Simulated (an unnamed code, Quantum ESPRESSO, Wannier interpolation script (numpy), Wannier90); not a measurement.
# CdAg: spin Hall conductivity from Wannier functions

Aim: the intrinsic spin Hall conductivity of CdAg and its change with filling.

Calculated with the unnamed code; PBE, plane waves, spinors with spin–orbit coupling; Wannier interpolation.

## (1) Set-up

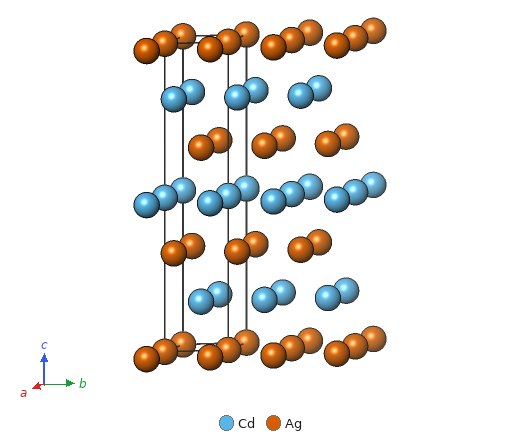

The cell as given, slightly off an axis (cadmium blue, silver orange). 2×3×1 cells are drawn. This picture shows the conventional cell, with its axes. Some periodic images of atoms are drawn too.

The cell is taken from the Materials Project. The cell comes from a database of computed structures and need not be a phase that has been made.

## (2) The state with spin–orbit coupling

Without spin–orbit coupling the spin Hall conductivity of a non-magnetic crystal vanishes, so the run uses two-component states. It also sets the energy scale for the windows of the Wannier step. A path through the zone is solved too, as a test for the model.

input.yaml reads:

```yaml
crystal:
  lattice:
    - [1.5107047226, 0.8722057783, 4.7833891744]
    - [-1.5107047226, 0.8722057783, 4.7833891744]
    - [0.0, -1.7444115566, 4.7833891744]
  atoms:
    - { symbol: Cd, position: [0.5, 0.5, 0.5] }
    - { symbol: Ag, position: [0.0, 0.0, 0.0] }
kpoints:
  mp_grid: { grid: [8, 8, 8] }
  band_path:
    path:
      - [0.0, 0.0, 0.0]
      - [0.5, 0.5, 0.5]
      - [0.811167951, 0.188832049, 0.5]
      - [0.5, -0.188832049, 0.188832049]
      - [0.5, 0.0, 0.0]
      - [0.0, 0.0, 0.0]
    npoints: 15
scf:
  occupations: { method: fermi_dirac, width: 0.05 }
  n_extra_bands: 15
  max_iter: 120
  lower_state_search: "off"
hamiltonian:
  xc: pbe
  pseudopotentials: { kind: paw_fr, paw: { folder: soft_1 } }
magnetization:
  noncollinear: true
  spin_orbit: true
output:
  write_bands: true
  eigenvalues: true
checkpoint:
  write: ck
```

Command:

```
$ dft run input.yaml --threads 4 --pin off --max-ram 9216MiB --backend cpu --events-out ev --progress --plain --runs-dir out
```

Numbers of over 12 decimals in the logs are rounded to 6 here.

Log:

```text
basis.fft_grid_basis auto: the FFT boxes are laid along the combinations [[1, 0, -1], [0, 1, -1], [0, 0, 1]] of the cell's own vectors, 3.021, 3.021 and 5.092 Å long. The dense box has 24×24×36 points. Along the cell's own vectors, as sized, it would have 36×36×36, 2.25 times as many. Of the 12 symmetry operations that the crystal satisfies within crystal.symmetry.tolerance (time reversal apart; of a slab, those that [...]
scf.n_extra_bands = 15 over 39 filled bands (N_el = 39.0): the run solves 54 bands
Engine: dft, aarch64-unknown-linux-gnu
Pseudopotentials: kind: paw_fr
Pseudopotential: Cd, paw, valence charge 20, recommended cutoff 420 eV (normal), soft_1/Cd.paw
Pseudopotential: Ag, paw, valence charge 19, recommended cutoff 420 eV (normal), soft_1/Ag.paw
Functional definition: PBE
  parameter kappa = 0.804
  parameter beta = 0.066725
  exchange = pbe_x(kappa = kappa, mu = beta*pi^2/3)
  correlation = pbe_c(beta = beta)
non-collinear run that drives no moment, with spin-orbit: no starting moment large enough to seed its density (crystal.atoms[].spin), no starting occupations that ask for one, no magnetisation constraint and no magnetic field, so the semilocal B_xc is pinned to zero
Crystal: 2 atoms, lattice volume = 37.817 Å³
Basis set: ecut = 420 eV, 717 PW (Γ), FFT grids on a1−a3, a2−a3, a3
Bands: 54, of which v1, the nominal top of the filled ones, is band 39 counted from 1 (38 counted from 0)
Symmetry: 12 space group operations + 12 with time reversal
Magnetic group: BNS 166.98 (UNI 1328), of the structure as read, at distance tolerance 3.4e-5 Å
k-points: 65 of 512
Projection manifold: j_resolved (fully-relativistic pseudo-atomic orbitals)
Non-local potential: Cd, projectors of the file, resolved by j, l = 0: 3, l = 1: 4, l = 2: 4, l = 3: 2
Non-local potential: Ag, projectors of the file, resolved by j, l = 0: 3, l = 1: 4, l = 2: 4, l = 3: 2
PAW form: soft (Blöchl's): semilocal exchange-correlation on the pseudo side does not see the compensation charge
PAW one-centre angular grid: Cd, 590 points (default); XC on 64 Gauss nodes
PAW one-centre angular grid: Ag, 590 points (default); XC on 96 Gauss nodes
Initial density: superposition of atomic densities (chi_scale 0.1, normalization cell, long waves kept (reshape's long-wave potential 0.00 eV rms))
Initial wavefunctions: pseudopotential atomic-orbital guess
Functional: x = pbe(κ = 0.804, μ = 0.219515), c = pbe(β = 0.066725)
SCF iter   1: F=—  HF=-15850.954307 eV  |F-HF|=—  |Δ(HF+E_count)|=         —  Δρ=8.29e-2  dr2=3.33e0  dr2_m=0.00e0 (ungated)  ethr=3.10e-3  |M|=0.00e0 ∫|m|=0.00e0 μB  |m|>n=0.0e0 m-floor=0.0e0 τ_xc=0.0e0  β_m=0.30  ⟨swp⟩=6.9  Hψ=8262  notcnv=0  defer=144
preconditioner: auto → Kerker (q_TF=auto, 2.742 Å⁻¹)  [metal: Δε(μ)=0.053 eV  Ē_g=15.198 eV  σ=0.050 eV  W_gap=0.26  n_scr=16 (ndim 8)  ℏωp=29.0 eV  f_vac=0.000  D(μ)=0.78/eV (n_scr^D=2)]
spin=Noncollinear: Kerker preconditioning applied to the charge; magnetization (m_x, m_y, m_z) channels mix plain (no charge-response kernel on spin).
SCF iter   2: F=—  HF=-15850.435762 eV  |F-HF|=—  |Δ(HF+E_count)|=   5.19e-1  Δρ=4.12e-2  dr2=9.39e-1  dr2_m=0.00e0 (ungated)  ethr=3.10e-3  |M|=0.00e0 ∫|m|=0.00e0 μB  |m|>n=0.0e0 m-floor=0.0e0 τ_xc=0.0e0  β_m=0.45  ⟨swp⟩=2.0  Hψ=2485  notcnv=0  defer=532
preconditioner: auto → none  [insulator: Δε(μ)=0.210 eV  Ē_g=15.371 eV  σ=0.050 eV  W_gap=0.65  n_scr=16 (ndim 8)  ℏωp=29.0 eV  f_vac=0.000  D(μ)=0.83/eV (n_scr^D=2)  ε∞_Penn≈4.5]
SCF iter   3: F=—  HF=-15850.226553 eV  |F-HF|=—  |Δ(HF+E_count)|=   2.09e-1  Δρ=1.03e-2  dr2=2.25e-2  dr2_m=0.00e0 (ungated)  ethr=2.41e-3  |M|=0.00e0 ∫|m|=0.00e0 μB  |m|>n=0.0e0 m-floor=0.0e0 τ_xc=0.0e0  β_m=0.60  ⟨swp⟩=2.0  Hψ=2146  notcnv=0  defer=534
SCF iter   4: F=—  HF=-15850.230194 eV  |F-HF|=—  |Δ(HF+E_count)|=   3.64e-3  Δρ=3.07e-3  dr2=3.52e-3  dr2_m=0.00e0 (ungated)  ethr=5.76e-5  |M|=0.00e0 ∫|m|=0.00e0 μB  |m|>n=0.0e0 m-floor=0.0e0 τ_xc=0.0e0  β_m=0.58  ⟨swp⟩=2.0  Hψ=3238  notcnv=0  defer=534
SCF iter   5: F=—  HF=-15850.230081 eV  |F-HF|=—  |Δ(HF+E_count)|=   1.13e-4  Δρ=1.02e-3  dr2=2.66e-4  dr2_m=0.00e0 (ungated)  ethr=9.02e-6  |M|=0.00e0 ∫|m|=0.00e0 μB  |m|>n=0.0e0 m-floor=0.0e0 τ_xc=0.0e0  β_m=0.56  ⟨swp⟩=2.2  Hψ=2707  notcnv=0  defer=534
SCF iter   6: F=—  HF=-15850.230118 eV  |F-HF|=—  |Δ(HF+E_count)|=   3.67e-5  Δρ=3.95e-4  dr2=6.87e-5  dr2_m=0.00e0 (ungated)  ethr=6.82e-7  |M|=0.00e0 ∫|m|=0.00e0 μB  |m|>n=0.0e0 m-floor=0.0e0 τ_xc=0.0e0  β_m=0.63  ⟨swp⟩=2.1  Hψ=2537  notcnv=0  defer=534
SCF iter   7: F=—  HF=-15850.230129 eV  |F-HF|=—  |Δ(HF+E_count)|=   1.17e-5  Δρ=5.89e-5  dr2=1.86e-6  dr2_m=0.00e0 (ungated)  ethr=1.76e-7  |M|=0.00e0 ∫|m|=0.00e0 μB  |m|>n=0.0e0 m-floor=0.0e0 τ_xc=0.0e0  β_m=0.68  ⟨swp⟩=2.2  Hψ=2035  notcnv=0  defer=534
SCF iter   8: F=-15850.230129 eV  HF=-15850.230129 eV  |F-HF|=1.24e-8  |Δ(HF+E_count)|=   1.54e-7  Δρ=1.11e-5  dr2=4.34e-8  dr2_m=0.00e0 (ungated)  ethr=2.56e-10  |M|=0.00e0 ∫|m|=0.00e0 μB  |m|>n=0.0e0 m-floor=0.0e0 τ_xc=0.0e0  ⟨swp⟩=7.8  Hψ=7411  notcnv=0
SCF 1 converged in 8 iterations: F = -15850.230129 eV  dr2 = 4.34e-8
  greatest PAW one-centre occupation: 1.001 electrons in one spin orbital (limit 2), on the Ag atom at site 1 (counted from 0), in its partial waves of l = 0
NSCF: frozen V_eff on 76 k-points
SCF converged after 8 iterations
Magnetization: |M| = 0.0000 μB,  M = (+0.0000, +0.0000, +0.0000) μB
Absolute magnetization: 0.0000 μB (∫|m|)
  site 0: m = (+0.0000, +0.0000, +0.0000) μB, |m| = 0.0000 μB  (R = 1.22 Å)
  site 1: m = (+0.0000, +0.0000, +0.0000) μB, |m| = 0.0000 μB  (R = 1.22 Å)
Free energy (F): -15850.230129 eV
Harris-Foulkes:  -15850.230129 eV  (|F-HF|=1.24e-8)
Internal energy: -15850.224917 eV  (E = F + TS)
E sigma→0 (E₀):  -15850.227523 eV
Entropy (-TS):   -0.005212 eV (-2.606 meV/atom)
Fermi energy:    16.300634 eV
--- Per-component energies (eV) ---
  E_band       = -623.449330
  E_kinetic    = 905.416332
  E_local      = -4965.826331  (includes V_loc(G=0)·N_el)
  E_nonlocal   = 150.804568
  E_hartree    = 2368.305801
  E_xc         = -315.794639
  E_vxc        = -397.732699  (∫ρ·V_xc dr)
  E_paw        = -8056.106708  (= ΣΔE_a)
  E_vpaw       = -1052.731748  (= ΣTr[D̂ρ^β])
  E_aug_tail   = 0.000729  (compensation charges beyond the density's cutoff)
  E_ewald      = -5937.024669
  E_smearing   = -0.005212  (= −TS)
  E_closure    = 0.000000  (closes the sum)
  Σ components = -15850.230129   (vs F -15850.230129, Δ=0.00e0)
--- Band table (eV; the first three rows and the last of 65) ---
  k-point 0: bands = [... 35 lower, 12.1863, 12.4369, 12.4369, 14.8128, 14.8128, 17.7194, 17.7194, 29.5807, ... 11 higher]
  k-point 1: bands = [... 35 lower, 11.9180, 12.3028, 12.3028, 15.4949, 15.4949, 18.0400, 18.0400, 27.3349, ... 11 higher]
  k-point 2: bands = [... 35 lower, 12.0659, 12.2995, 12.2995, 16.6668, 16.6668, 19.3044, 19.3044, 22.9932, ... 11 higher]
  k-point 64: bands = [... 35 lower, 11.7274, 12.1286, 12.1286, 12.3446, 12.3446, 25.2775, 25.2775, 25.6394, ... 11 higher]
```

Elapsed: 12 s, on 4 threads of Arm Neoverse V1, shared host; peak memory 0.61 GiB.

The column dr2 measures how far the density is from self-consistency, as an energy; F and HF (Harris–Foulkes) agree once it is small.

Numbers from this step:

| Property | Result |
| --- | --- |
| Fermi energy | 16.30 eV |

The run, held to time reversal, converged; its Fermi energy lies at 16.30 eV on this program's zero.

## (3) Wannier functions

The dense sums are done on a tight-binding model made from this coarse mesh. The frozen window covers the Fermi energy, where the model has to be best; the outer window reaches high to give the trial orbitals states to project on.

Trial orbitals: Cd 5s, Cd 5p, Cd 4d, Ag 5s, Ag 5p and Ag 4d (36 spinor functions). The windows are counted from the Fermi energy of the run before: outer to 35.0 eV above it, frozen to 3.0 eV.

input.yaml, the sections that differ from step 2:

```yaml
kpoints:
  mp_grid: { grid: [8, 8, 8] }
checkpoint:
  read: ck
output:
  wannier:
    kmesh: [5, 5, 5]
    projections:
      - { species: Cd, l: s, shell: 5 }
      - { species: Cd, l: p, shell: 5 }
      - { species: Cd, l: d, shell: 4 }
      - { species: Ag, l: s, shell: 5 }
      - { species: Ag, l: p, shell: 5 }
      - { species: Ag, l: d, shell: 4 }
    seedname: w
    disentanglement: { window: [6.19, 51.35], frozen_window: [6.19, 19.3] }
# crystal, scf, hamiltonian, magnetization: as in step 2
```

Log:

```text
[...]
Cd: the file doesn't list 5p, so it is added from the neutral free atom; the dataset's partial waves leave at most 4.7e-3 of an orbital's norm unspanned inside its sphere
Ag: the file doesn't list 5p, so it is added from the neutral free atom; the dataset's partial waves leave at most 1.5e-3 of an orbital's norm unspanned inside its sphere
[...]
Crystal: 2 atoms, lattice volume = 37.817 Å³
Basis set: ecut = 420 eV, 717 PW (Γ), FFT grids on a1−a3, a2−a3, a3
Bands: 54, of which v1, the nominal top of the filled ones, is band 39 counted from 1 (38 counted from 0)
[... 1 set-up line left out ...]
[...]
k-points: 65 of 512
Projection manifold: j_resolved (fully-relativistic pseudo-atomic orbitals)
[...]
Stability of the state it starts from, as read at its close in the noncollinear treatment: not read negative (Ritz values of 1 − χ₀K, real part plus size of imaginary part, from 0.98 to 1.2, by its mixing steps under the symmetry group of the SCF that read it)
[...]
iter 1 solved again at ethr=4.39e-6 eV; its pass at ethr=3.10e-3 eV (dr2=1.71e-3 eV) is discarded
SCF iter   1: F=—  HF=-15850.230130 eV  |F-HF|=—  |Δ(HF+E_count)|=         —  Δρ=1.12e-5  dr2=4.38e-8  dr2_m=0.00e0 (ungated)  ethr=4.39e-6  |M|=0.00e0 ∫|m|=0.00e0 μB  |m|>n=0.0e0 m-floor=0.0e0 τ_xc=0.0e0  β_m=0.30  ⟨swp⟩=2.8  Hψ=11445  notcnv=0
eigensolver tolerance schedule: the retry pair's looser diagonalisation over-reported the residual by 39068.60 of it (diagonalisation noise at an unbounded share of the residual, at the tolerance the schedule requests for it); recorded, not acted on — ethr = c·dr2/N_el stays at c = 1.0e-1
[...]
SCF iter   2: F=—  HF=-15850.230129 eV  |F-HF|=—  |Δ(HF+E_count)|=   1.20e-6  Δρ=7.28e-6  dr2=1.95e-8  dr2_m=0.00e0 (ungated)  ethr=1.12e-10  |M|=0.00e0 ∫|m|=0.00e0 μB  |m|>n=0.0e0 m-floor=0.0e0 τ_xc=0.0e0  β_m=0.56  ⟨swp⟩=5.5  Hψ=6330  notcnv=0
SCF iter   3: F=-15850.230129 eV  HF=-15850.230129 eV  |F-HF|=9.11e-10  |Δ(HF+E_count)|=   6.04e-9  Δρ=2.09e-6  dr2=2.21e-9  dr2_m=0.00e0 (ungated)  ethr=5.00e-11  |M|=0.00e0 ∫|m|=0.00e0 μB  |m|>n=0.0e0 m-floor=0.0e0 τ_xc=0.0e0  ⟨swp⟩=1.0  Hψ=4970  notcnv=0
SCF 1 converged in 3 iterations: F = -15850.230129 eV  dr2 = 2.21e-9
[...]
NSCF: frozen V_eff on 21 k-points
the Wannier pass solved 21 of the 125 points of its mesh, and has the states at the others by symmetry: states obtained by the crystal's operations at points that were solved too leave a residual of 7.31e-13 eV (read by the count's bands and the next), within 5.56e-6 eV
[...]
SCF converged after 3 iterations
Magnetization: |M| = 0.0000 μB,  M = (+0.0000, +0.0000, +0.0000) μB
Absolute magnetization: 0.0000 μB (∫|m|)
  site 0: m = (+0.0000, +0.0000, +0.0000) μB, |m| = 0.0000 μB  (R = 1.22 Å)
  site 1: m = (+0.0000, +0.0000, +0.0000) μB, |m| = 0.0000 μB  (R = 1.22 Å)
Free energy (F): -15850.230129 eV
[...]
Internal energy: -15850.224917 eV  (E = F + TS)
E sigma→0 (E₀):  -15850.227523 eV
Entropy (-TS):   -0.005212 eV (-2.606 meV/atom)
Fermi energy:    16.300622 eV
[...]
--- Band table (eV; the first three rows and the last of 65) ---
  k-point 0: bands = [... 35 lower, 12.1862, 12.4367, 12.4367, 14.8128, 14.8128, 17.7194, 17.7194, 29.5807, ... 11 higher]
  k-point 1: bands = [... 35 lower, 11.9179, 12.3027, 12.3027, 15.4948, 15.4948, 18.0400, 18.0400, 27.3349, ... 11 higher]
  k-point 2: bands = [... 35 lower, 12.0658, 12.2994, 12.2994, 16.6668, 16.6668, 19.3043, 19.3043, 22.9932, ... 11 higher]
  k-point 64: bands = [... 35 lower, 11.7272, 12.1284, 12.1284, 12.3445, 12.3445, 25.2774, 25.2774, 25.6394, ... 11 higher]
```

It took 32 s on 4 threads; peak memory 1.1 GiB; 1.7 min of CPU time.

The run wrote the overlaps, projections and energies for the next step.

## (4) Interpolation on dense meshes

Now the model is summed over the zone. Several meshes show the convergence; the finer ones use the symmetry of the state to skip equivalent points.

A script picks the subspace from the projections, lowers the spread by a short descent, and takes spin and orbital operators from the orthonormalised projections. Pairs of states closer than 0.02 eV are damped in the spin and orbital sums (the key broadening serves the optics alone). Meshes are rounded to multiples of the Wannier mesh, and the results are averaged over the point group, which imposes its zeros and equalities. The tops of the windows are set anew from the energies on the Wannier mesh. The key l_leaves_out drops the listed p shells from the orbital operator. 

berry.in reads:

```
seed = w
model = projections
fermi_energy = 16.30063
temperature = 300
threads = 4
electrons = 23
meshes = 20 20 20  45 45 45  70 70 70
reduce_mesh = true
outer_window = 6.19 49.81
frozen_window = 6.19 19.30
subspace_iterations = 15
spread_steps = 150
start = atomic
l_leaves_out = 2 5  # p shells of the metals
broadening = 0.05
bands_file = bands.tsv
path = 0 0 0  0.5 0.5 0.5  0.81116795 0.18883205 0.5  0.5 -0.18883205 0.18883205  0.5 0 -0  0 0 0
check_window = 1.5
```

Command:

```
$ python berry.py berry.in
```

Log:

```text
Wannier interpolation of Berry-phase quantities

 bands 88, functions 36, k-points 125 (5 5 5), neighbours 8
 states in the outer window: 64 to 70; frozen: 24 to 26
 subspace: Omega_I = 26.4043 A^2 after 15 iterations; least singular value of the projections 1.10e-01; spread descent 45 steps; share on the trial orbitals 0.9935
 total spread 42.8125 A^2
   n      centre (A)                     spread (A^2)
   1    0.0000    0.0000    7.1751     1.6975
   2    0.0000    0.0000    7.1751     1.6975
   3    0.0000    0.0000    7.1751     2.0255
   4    0.0000    0.0000    7.1751     2.0255
   5    0.0000    0.0000    7.1751     1.8787
   6    0.0000    0.0000    7.1751     1.8787
[...]
sums are averaged over 24 operations of the point group (12 with time reversal)
 Fermi level of the model for 23 electrons at 300 K: 16.2827 eV (-18 meV from the typed one)

 bands on the path within 1.5 eV of the Fermi level: miss against the run's own, r.m.s. 89.4 meV, largest 174 meV (322 levels)
 model ready after 36 s

 anomalous Hall conductivity at the Fermi level (S/cm)
   mesh            T = 0: yz          zx          xy    |  T: yz          zx          xy       seconds   points summed
   20   20   20          0.0         0.0         0.0  |         0.0         0.0         0.0      11.1      8000
   45   45   45          0.0         0.0         0.0  |         0.0         0.0         0.0      14.7     10625
   70   70   70          0.0         0.0         0.0  |         0.0         0.0         0.0      47.6     36000
 mesh 20 20 20: spin Hall z:xy x:yz y:zx      18.9      75.4      78.3; orbital      70.1     -71.3     289.7; Nernst   0.000   0.000   0.000
 mesh 45 45 45: spin Hall z:xy x:yz y:zx      26.8      72.6      75.3; orbital      63.5     -63.0     309.0; Nernst   0.000   0.000   0.000
 mesh 70 70 70: spin Hall z:xy x:yz y:zx      23.2      65.3      67.7; orbital      66.6     -61.7     290.6; Nernst   0.000   0.000   0.000
 largest part removed by the averaging on the shifted mesh 20 20 20 (noise of model and mesh): ahc 0, shc 53, ohc 6

 at the Fermi level, T = 300 K: states below 22.997, density of states 0.565 /eV a cell
[...]
plasma energies xx yy zz (eV):    9.242    9.242    8.804
[...]
spin Hall conductivity ((hbar/e) S/cm); rows current, columns field
   x         0.1        0.0        0.0
             0.0       -0.1       65.3
             0.0      -67.7        0.0
   y         0.0       -0.1      -65.3
            -0.1        0.0        0.0
            67.7        0.0        0.0
   z         0.0       23.2        0.0
           -23.2        0.0        0.0
             0.0        0.0        0.0
 orbital (atom-centred) Hall conductivity ((hbar/e) S/cm); rows current, columns field
   x         6.8        0.0        0.0
             0.0       -6.8      -61.7
             0.0     -290.6        0.0
   y         0.0       -6.8       61.7
            -6.8        0.0        0.0
           290.6        0.0        0.0
   z         0.0       66.6        0.0
           -66.6        0.0        0.0
             0.0        0.0        0.0
[...]
done after 110 s
```

It took 1.8 min on 4 threads; peak memory 0.63 GiB; 6 min of CPU time.

The model misses the run's bands near the Fermi energy by more than 50 meV r.m.s. or 400 meV, so its sums are not taken as properties.

Numbers from this step:

* least singular value of the projections: 0.1101
* miss along the path near the Fermi energy, r.m.s.: 0.08938 eV
* miss along the path near the Fermi energy, largest: 0.1736 eV

## (5) Results

| Quantity | Value |
| --- | --- |
| Hall conductivities | none obtained |

No Hall value is taken from this chain: the model missed its limits, as told above.

[Logs and program files are shortened in this print: banners, set-up blocks, solver, clock and traceback lines can be left out without a mark of their own.]

[Logs are printed without paths, hosts, clocks, repeated set-up lines and the standing remarks that a program may print on its own settings, such as how far it seeks lower states.]

[Hosts, paths, dates, database ids (printed as entryN), source tags and the programs' standing remarks are cut or masked in the printed files.]

[Where a cell is said to come from a database of computed structures, the database is the Materials Project.]

[Lattice constants of own cells that a recipe calls measured were typed without a cited source.]

[This study's Quantum ESPRESSO runs used version 7.5.]
